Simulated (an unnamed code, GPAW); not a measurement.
**CuSe (model structure): what the settings do to the optical spectrum**

Aim: to see which settings the spectrum of CuSe (model structure) depends on. The structure is a model built here, which may or may not match a known phase. The cell is first relaxed with the unnamed code.

Calculated with GPAW 26.7.0; DFT, revPBE, plane-wave PAW (GPAW data sets), scalar-relativistic, RPA, optical limit.

### Step 1. The starting structure

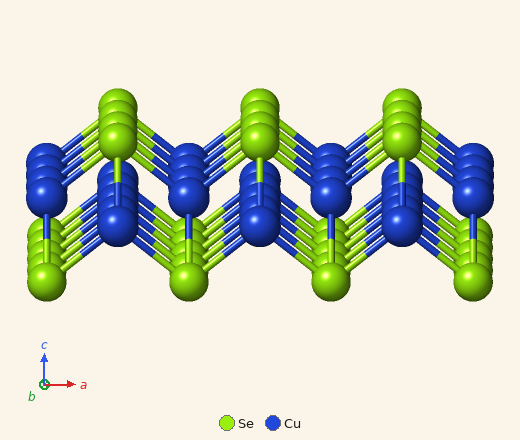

The starting structure, seen nearly edge on (selenium green, copper blue). 3×4×1 cells are drawn. Some periodic images of atoms are drawn too.

The cell holds 4 atoms: 2 Se and 2 Cu. Cell: a = 3.846 Å, b = 2.966 Å, c = 31.089 Å, α = 90.0°, β = 90.0°, γ = 90.0°. All Te replaced by Se in a single layer of CuTe. Vacuum lies along c. The height across the vacuum is the one that the program set for its solve, not the one typed.

### Step 2. Relaxation

Spectra hang on bond lengths, so the cell is first brought to its minimum.

This step: DFT, revPBE, plane-wave PAW, default files, scalar-relativistic, relaxation (unnamed code).

Input file input.yaml:

```yaml
crystal:
  lattice:
    - [3.84648, 0.0, 0.0]
    - [0.0, 2.9657, 0.0]
    - [0.0, 0.0, 19.8772744]
  atoms:
    - { symbol: Se, position: [0.0, 0.0, 0.40832149] }
    - { symbol: Se, position: [0.5, 0.5, 0.59167851] }
    - { symbol: Cu, position: [0.5, 0.0, 0.48444064] }
    - { symbol: Cu, position: [0.0, 0.5, 0.51555936] }
  periodic: [true, true, false]
kpoints:
  mp_grid: { grid: [6, 8, 1] }
scf:
  occupations: { method: fermi_dirac, width: 0.05 }
hamiltonian:
  xc: revpbe
output:
  forces: true
  stress: true
  write_density: true
  write_potential: true
  elf: true
  volumetric_format: npy
relax:
  f_tol: 0.02
  max_steps: 50
  cell: {}
```

The run is started by

```console
$ dft run input.yaml --threads 1 --pin off --max-ram 4096MiB --backend cpu --events-out ev --progress --plain --runs-dir out
```

Numbers of over 12 decimals in the logs are rounded to 6 here.

The log of the run:

```text
[...]
F+E_penalty+E_count = -24204.89082128 eV   max|allowed force component| = 2.580e-3 eV/Å   (the final SCF, on the basis selected at the relaxed cell)
  cell:  # Å, volume = 360.0802 Å³
    - [3.998713, 0.0, 0.0]
    - [0.0, 2.896466, 0.0]
    - [0.0, 0.0, 31.089276]
  atoms:
    - { symbol: Se, position: [0.0, 0.0, 0.260661] }
    - { symbol: Se, position: [0.500000, 0.500000, 0.378701] }
    - { symbol: Cu, position: [0.500000, 0.0, 0.305527] }
    - { symbol: Cu, position: [0.0, 0.500000, 0.333834] }
[key lines of the parts left out:]
SCF converged after 12 iterations
Free energy (F): -24204.890821 eV
Fermi energy:    -5.065635 eV
P = ½ c Tr σ = -0.0280 N/m
```

The job ended after 2 min (1 thread of Arm Neoverse V2, shared host; peak memory 0.64 GiB).

With the open boundary the program solves in a cell lengthened to 31.1 Å along the normal; volumes below are of that cell.

Relaxation path:

```
step  energy less that of the first step (eV)  largest force component (eV/Å)  volume (Å³)
   1                                   0.0000                          0.3700       354.65
   2                                  -0.0496                          0.2961       358.79
   3                                  -0.0923                          0.0909       362.10
   4                                  -0.0948                          0.0466       362.66
   5                                  -0.0959                          0.0143       361.91
   6                                  -0.0964                          0.0025       360.08
  7*                                  -0.0968                          0.0026       360.08
```

Relaxation steps marked * repeat the geometry before them on a plane-wave basis chosen anew for their cell, so energy and pressure can jump there.

Forces are held to the 8 operations that the run works with; a distortion that breaks them can't arise in this run.

| cell as run | before | after | change |
| --- | --- | --- | --- |
| a (Å) | 3.846 | 3.999 | +4.0 % |
| b (Å) | 2.966 | 2.896 | -2.3 % |

The atoms that moved most (Å, along periodic axes as changes of fractional coordinates times the final cell, across vacuum about the mean position):

| atom | dx | dy | dz | length |
| --- | --- | --- | --- | --- |
| Cu3 | 0.000 | 0.000 | -0.131 | 0.131 |
| Cu4 | 0.000 | 0.000 | 0.131 | 0.131 |
| Se2 | 0.000 | 0.000 | 0.013 | 0.013 |
| Se1 | 0.000 | 0.000 | -0.013 | 0.013 |

Final coordinates:

```xyz
4
Lattice="3.9987 0.0000 0.0000 0.0000 2.8965 0.0000 0.0000 0.0000 31.0893" Properties=species:S:1:pos:R:3
Se    0.0000    0.0000    8.1037
Se    1.9994    1.4482   11.7735
Cu    1.9994    0.0000    9.4986
Cu    0.0000    1.4482   10.3787
```

The relaxation ends with a largest force component of 0.0026 eV/Å.

### Step 3. Ground state

The self-consistent density comes first; it also tells whether there is a gap, which decides the occupations and the need for a Drude term.

This step: DFT, revPBE, plane-wave PAW (GPAW data sets), scalar-relativistic, ground state (GPAW 26.7.0).

The cell differs from the one that the last finished run ended in (c 31.089 → 19.877 Å).

Input file gs.py:

```python
from ase import Atoms
from ase.dft.bandgap import bandgap
from gpaw import GPAW, PW, FermiDirac

atoms = Atoms(['Se', 'Se', 'Cu', 'Cu'],
              cell=[[3.998712986700, 0.000000000000, 0.000000000000],
                    [0.000000000000, 2.896465564900, 0.000000000000],
                    [0.000000000000, 0.000000000000, 19.877274400000]],
              scaled_positions=[[0.000000000000, 0.000000000000, 0.407689071900],
                                [0.500000000000, 0.500000000000, 0.592310928100],
                                [0.500000000000, 0.000000000000, 0.477862502100],
                                [0.000000000000, 0.500000000000, 0.522137497900]],
              pbc=[True, True, False])
atoms.calc = GPAW(mode=PW(450), xc='revPBE', kpts={'size': (6, 8, 1), 'gamma': True},
                  occupations=FermiDirac(0.05), maxiter=150, txt='gs.txt')
print('energy (eV)', atoms.get_potential_energy())
print('Fermi level (eV)', atoms.calc.get_fermi_level())
print('valence electrons', atoms.calc.get_number_of_electrons())
print('gap (eV)', bandgap(atoms.calc, output=None)[0])
print('direct gap (eV)', bandgap(atoms.calc, direct=True, output=None)[0])
atoms.calc.write('gs.gpw')
```

The run is started by

```console
$ OMP_NUM_THREADS=1 python gs.py
```

The log of the run:

```text
__  _  _
 | _ |_)|_||  |
 |__||  | ||/\| - 26.7.0

Versions:
  Python: 3.12.14
  ASE:    3.29.0
  Numpy:  2.5.5
  Scipy:  1.18.1
  Libxc:  7.0.0

Input parameters:
  mode=PW(ecut=450.000000),
  kpts=MonkhorstPack(size=(6, 8, 1), gamma=True),
  maxiter=150,
  occupations=Occupations(name='fermi-dirac', width=0.05, fixmagmom=False),
  xc=XC(name='revPBE')

Diagonalizing LCAO Hamiltonian
Converting LCAO to pw mode
[...]
|        ... |               |           |
|          7 |        -4.169 |     2.000 |
|          8 |        -3.829 |     2.000 |
[...]
|         22 |         3.707 |     0.000 |
|        ... |               |           |
|         24 |         4.419 |     0.000 |

No gap
No difference between direct/indirect transitions
vacuum-level: 3.605  # V

--- standard output ---
energy (eV) -13.238388
Fermi level (eV) -1.479706
valence electrons 34.0
gap (eV) 0.0
direct gap (eV) 0.0
[key lines of the parts left out:]
Converged in 13 steps
Free energy:     -13.247155
dipole moment: (-23.312598, -16.886471, 0.000138)  # |e|*Ang
```

Read-outs, printed or worked out from the files:

| Quantity | Value |
| --- | --- |
| energy | -13.24 eV |
| Fermi energy | -1.480 eV |
| electrons | 34 |

There are states at the Fermi level within the smearing, so the occupations stay smeared and the carriers get a Drude term.

### Step 4. Bands for the response

The response needs many more empty bands than the density does.

This step: DFT, revPBE, plane-wave PAW (GPAW data sets), scalar-relativistic, bands at fixed density (GPAW 26.7.0).

Input file nscf.py:

```python
from ase.dft.bandgap import bandgap
from gpaw import GPAW, FermiDirac

calc = GPAW('gs.gpw').fixed_density(kpts={'size': (20, 26, 1), 'gamma': True}, nbands=65, convergence={'bands': 59},
                                    occupations=FermiDirac(0.05), txt='nscf.txt')
print('gap (eV)', bandgap(calc, output=None)[0])
print('direct gap (eV)', bandgap(calc, direct=True, output=None)[0])
print('top band over the Fermi level (eV)', min(calc.get_eigenvalues(kpt=k)[58] for k in range(len(calc.get_ibz_k_points()))) - calc.get_fermi_level())
calc.write('full.gpw', mode='all')
```

The run is started by

```console
$ OMP_NUM_THREADS=1 python nscf.py
```

The log of the run:

```text
Diagonalizing LCAO Hamiltonian
Converting LCAO to pw mode
convergence criteria:
- Maximum integral of absolute [eigenst]ate change: 4e-08 eV^2 / valence electron
maximum number of iterations: 150

SCF iterations
|iter     |      energy | eigst |  dens |
|iter:   1||             | +3.39 |       |
|iter:   2||             | +2.06 |       |
|iter:   3||             | +1.06 |       |
[...]
|iter:  13||             | -6.60 |       |
|iter:  14||             | -7.15 |       |
|iter:  15||             | -7.57c|       |
SCF steps: 15
  __  _  _
 | _ |_)|_||  |
 |__||  | ||/\| - 26.7.0

Versions:
  Python: 3.12.14
  ASE:    3.29.0
  Numpy:  2.5.5
  Scipy:  1.18.1
  Libxc:  7.0.0

Input parameters:
  mode=PW(ecut=450.000000),
  convergence={'bands': 59},
  gpts=array([20, 15, 98]),
  kpts=MonkhorstPack(size=(20, 26, 1), gamma=True),
  maxiter=150,
  nbands=65,
  occupations=Occupations(name='fermi-dirac', width=0.05, fixmagmom=False),
  parallel={},
  xc=XC(name='revPBE')

--- standard output ---
gap (eV) 0.0
direct gap (eV) 0.0
top band over the Fermi level (eV) 18.103496
```

### Step 5. Dielectric function, RPA

Local fields let the induced charge screen the field inside the cell, which as a rule lowers ε, most along directions where the density is uneven.

This step: DFT, revPBE, plane-wave PAW (GPAW data sets), scalar-relativistic, RPA, optical limit (GPAW 26.7.0).

Input file df.py:

```python
from gpaw.response.df import DielectricFunction

df = DielectricFunction('full.gpw', frequencies={'type': 'nonlinear', 'domega0': 0.03, 'omega2': 8},
                        ecut=50,
                        eta=0.2,
                        nbands=59,
                        truncation='2D',
                        rate=0.2,
                        txt='df.txt')
for direction in ['x', 'y', 'z']:
    df.get_polarizability(xc='RPA', direction=direction, filename=f'df_{direction}.csv')
```

The run is started by

```console
$ OMP_NUM_THREADS=1 python df.py
```

The log of the run:

```text
Using integrator: PointIntegrator
NonLinearFrequencyDescriptor(from 0.000 to 35.755 eV, 419 points)
Nonperiodic BCs:  [False False  True]
Using integrator: PointIntegrator
NonLinearFrequencyDescriptor(from 0.000 to 35.755 eV, 419 points)
Nonperiodic BCs:  [False False  True]
Using integrator: PointIntegrator

Calculating chi0 body with:
    Ground state adapter containing:
    Number of spins: 1
    Number of kpoints: 520
    Number of irreducible kpoints: 154
    Number of completely occupied states: 14
    Number of partially occupied states: 18

[...]
Integral kind: spectral function wings

Calculating drude chi0 with:
    Number of frequency points:419
    Plasma frequency decay rate: 0.2 eV

    Ground state adapter containing:
    Number of spins: 1
    Number of kpoints: 520
    Number of irreducible kpoints: 154
    Number of completely occupied states: 14
    Number of partially occupied states: 18

Symmetries of q_c:
    Direct symmetries (Uq -> q): 4
    Indirect symmetries (TUq -> q): 4
In total 8 allowed symmetries.

154 groups of equivalent kpoints. 70.384615% reduction.

Integral kind: intraband
Plasma frequency:
[[2.42+0.j 0.  +0.j 0.  +0.j]
 [0.  +0.j 4.74-0.j 0.  +0.j]
 [0.  +0.j 0.  +0.j 0.  -0.j]]
```

This step gave:

| Item | Value |
| --- | --- |
| strongest absorbance peak | 7.258 eV |
| peak absorbance | 14.21 % |

The absorbance of the free sheet has structure finer than the step of the table below, so its rows give means over 1 eV, whole bins alone (the curve runs from 0.619 to 18.0 eV). Peaks (eV: height): E ∥ x 5.0: 12.8, 7.3: 14.2; E ∥ y 4.3: 11.1, 5.8: 10.1, 7.0: 7.89, 14.1: 5.08, 17.5: 5.14.

The absorbance of the free sheet by photon energy; means over each step:

| photon energy (eV) | E ∥ x (%) | E ∥ y (%) |
| --- | --- | --- |
| 2 | 2.73 | 4.40 |
| 3 | 2.14 | 7.58 |
| 4 | 4.77 | 10.5 |
| 5 | 11.2 | 7.28 |
| 6 | 12.1 | 8.61 |
| 7 | 13.3 | 7.23 |
| 8 | 9.62 | 6.52 |
| 9 | 7.96 | 5.03 |
| 10 | 7.00 | 4.26 |
| 11 | 6.74 | 4.66 |
| 12 | 5.87 | 4.52 |
| 13 | 5.85 | 4.60 |
| 14 | 5.39 | 4.82 |
| 15 | 4.90 | 4.13 |
| 16 | 4.32 | 3.98 |
| 17 | 4.05 | 4.37 |

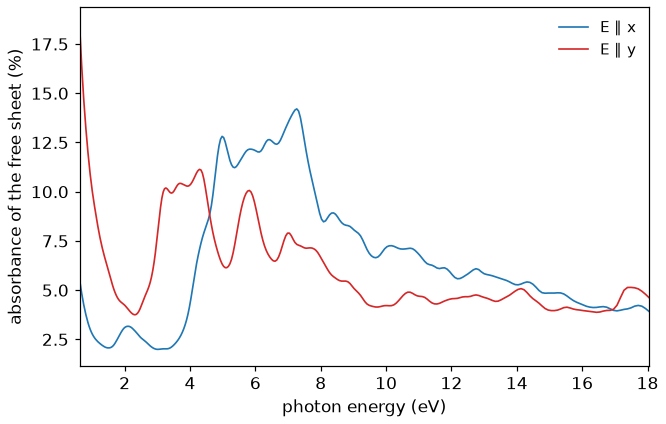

Absorbance of the free sheet, plotted against photon energy.

### Step 6. Tetrahedron sum

Another way to do the sum over the zone.

df.py: that of step 5 with these lines changed.

```diff
@@ -7,5 +7,6 @@
                         truncation='2D',
+                        integrationmode='tetrahedron integration',
                         rate=0.2,
                         txt='df.txt')
-for direction in ['x', 'y', 'z']:
+for direction in ['x']:
     df.get_polarizability(xc='RPA', direction=direction, filename=f'df_{direction}.csv')
```

The run is started by

```console
$ OMP_NUM_THREADS=1 python df.py
```

The log of the run:

```text
Using integrator: TetrahedronIntegrator
NonLinearFrequencyDescriptor(from 0.000 to 35.755 eV, 419 points)
Nonperiodic BCs:  [False False  True]
Using integrator: TetrahedronIntegrator
NonLinearFrequencyDescriptor(from 0.000 to 35.755 eV, 419 points)
Nonperiodic BCs:  [False False  True]
Using integrator: TetrahedronIntegrator

Calculating chi0 body with:
    Ground state adapter containing:
    Number of spins: 1
    Number of kpoints: 520
    Number of irreducible kpoints: 154
    Number of completely occupied states: 14
    Number of partially occupied states: 18

[...]
In total 8 allowed symmetries.

154 groups of equivalent kpoints. 70.384615% reduction.

Calculating drude chi0 with:
    Number of frequency points:419
    Plasma frequency decay rate: 0.2 eV

    Ground state adapter containing:
    Number of spins: 1
    Number of kpoints: 520
    Number of irreducible kpoints: 154
    Number of completely occupied states: 14
    Number of partially occupied states: 18

Symmetries of q_c:
    Direct symmetries (Uq -> q): 4
    Indirect symmetries (TUq -> q): 4
In total 8 allowed symmetries.

154 groups of equivalent kpoints. 70.384615% reduction.

Plasma frequency:
[[2.5 +0.j 0.  +0.j 0.  +0.j]
 [0.  +0.j 4.55+0.j 0.  +0.j]
 [0.  +0.j 0.  +0.j 0.  +0.j]]
```

This step gave:

```
strongest absorbance peak : 7.213 eV
peak absorbance           : 14.51 %
```

The tetrahedron sum gives smoother curves; where it departs from the point sum, at least one of the two isn't converged on this mesh.

The runs together. The absorbance of the free sheet by photon energy; read off at these points:

```csv
photon energy (eV),base run (%),tetrahedron sum (%)
1.0,2.80,3.08
2.0,3.10,3.08
3.0,1.99,2.11
4.0,4.31,4.15
5.0,12.8,12.3
6.0,12.1,12.0
7.0,13.5,13.6
7.2,14.1,14.5
7.3,14.1,14.2
8.0,8.73,8.96
9.0,8.08,8.09
10.0,7.17,7.18
11.0,6.82,6.82
12.0,5.83,5.81
13.0,5.83,5.93
14.0,5.28,5.33
15.0,4.85,4.77
16.0,4.27,4.22
17.0,3.96,4.03
18.0,3.98,3.96
```

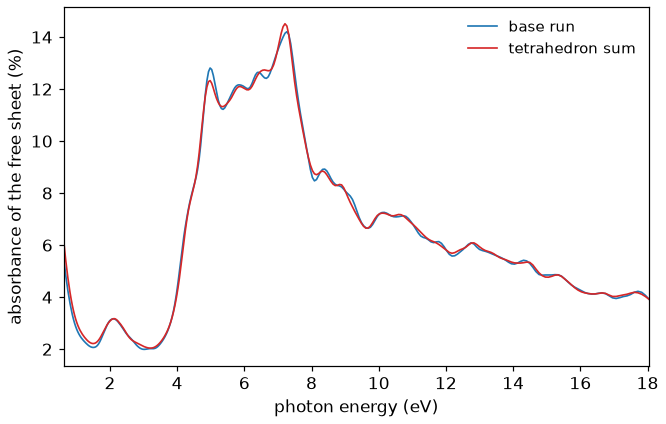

Absorbance of the free sheet, plotted against photon energy.

The strongest peak goes from 7.26 to 7.21 eV.

### Step 7. Carrier damping, 0.01 eV

The Drude term's damping is changed.

df.py: that of step 6 with these lines changed.

```diff
@@ -7,4 +7,3 @@
                         truncation='2D',
-                        integrationmode='tetrahedron integration',
-                        rate=0.2,
+                        rate=0.01,
                         txt='df.txt')
```

The run is started by

```console
$ OMP_NUM_THREADS=1 python df.py
```

The log of the run:

```text
Using integrator: PointIntegrator
NonLinearFrequencyDescriptor(from 0.000 to 35.755 eV, 419 points)
Nonperiodic BCs:  [False False  True]
Using integrator: PointIntegrator
NonLinearFrequencyDescriptor(from 0.000 to 35.755 eV, 419 points)
Nonperiodic BCs:  [False False  True]
Using integrator: PointIntegrator

Calculating chi0 body with:
    Ground state adapter containing:
    Number of spins: 1
    Number of kpoints: 520
    Number of irreducible kpoints: 154
    Number of completely occupied states: 14
    Number of partially occupied states: 18

[...]
Integral kind: spectral function wings

Calculating drude chi0 with:
    Number of frequency points:419
    Plasma frequency decay rate: 0.01 eV

    Ground state adapter containing:
    Number of spins: 1
    Number of kpoints: 520
    Number of irreducible kpoints: 154
    Number of completely occupied states: 14
    Number of partially occupied states: 18

Symmetries of q_c:
    Direct symmetries (Uq -> q): 4
    Indirect symmetries (TUq -> q): 4
In total 8 allowed symmetries.

154 groups of equivalent kpoints. 70.384615% reduction.

Integral kind: intraband
Plasma frequency:
[[2.42+0.j 0.  +0.j 0.  +0.j]
 [0.  +0.j 4.74-0.j 0.  +0.j]
 [0.  +0.j 0.  +0.j 0.  -0.j]]
```

Read-outs, printed or worked out from the files:

| Quantity | Value |
| --- | --- |
| strongest absorbance peak | 7.258 eV |
| peak absorbance | 14.18 % |

The runs together. Absorbance of the free sheet against photon energy; read off at these points:

```csv
photon energy (eV),base run (%),"carrier damping, 0.01 eV (%)"
1.0,2.80,0.804
2.0,3.10,2.58
3.0,1.99,1.76
4.0,4.31,4.18
5.0,12.8,12.7
6.0,12.1,12.0
7.0,13.5,13.5
7.3,14.1,14.1
8.0,8.73,8.70
9.0,8.08,8.06
10.0,7.17,7.15
11.0,6.82,6.81
12.0,5.83,5.81
13.0,5.83,5.82
14.0,5.28,5.26
15.0,4.85,4.84
16.0,4.27,4.26
17.0,3.96,3.96
18.0,3.98,3.97
```

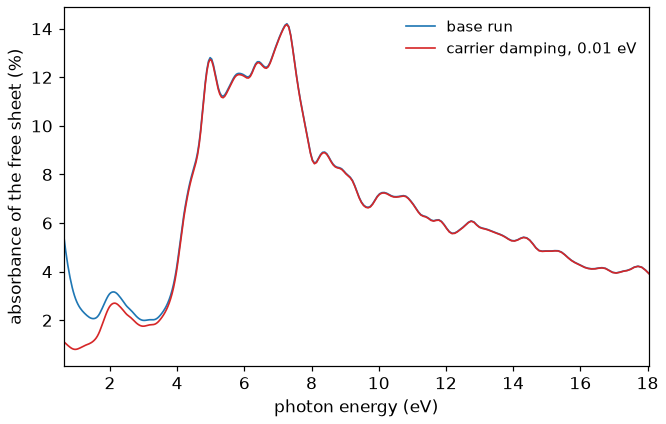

Absorbance of the free sheet against photon energy.

The strongest peak stays at 7.26 eV.

[end of part 1 of 2]

[Machine, clock and banner lines and Python warnings are left out of the logs.]

[Logs are printed without paths, hosts, clocks, repeated set-up lines and the standing remarks that a program may print on its own settings, such as how far it seeks lower states.]

[Hosts, paths, dates, database ids (printed as entryN), source tags and the programs' standing remarks are cut or masked in the printed files.]
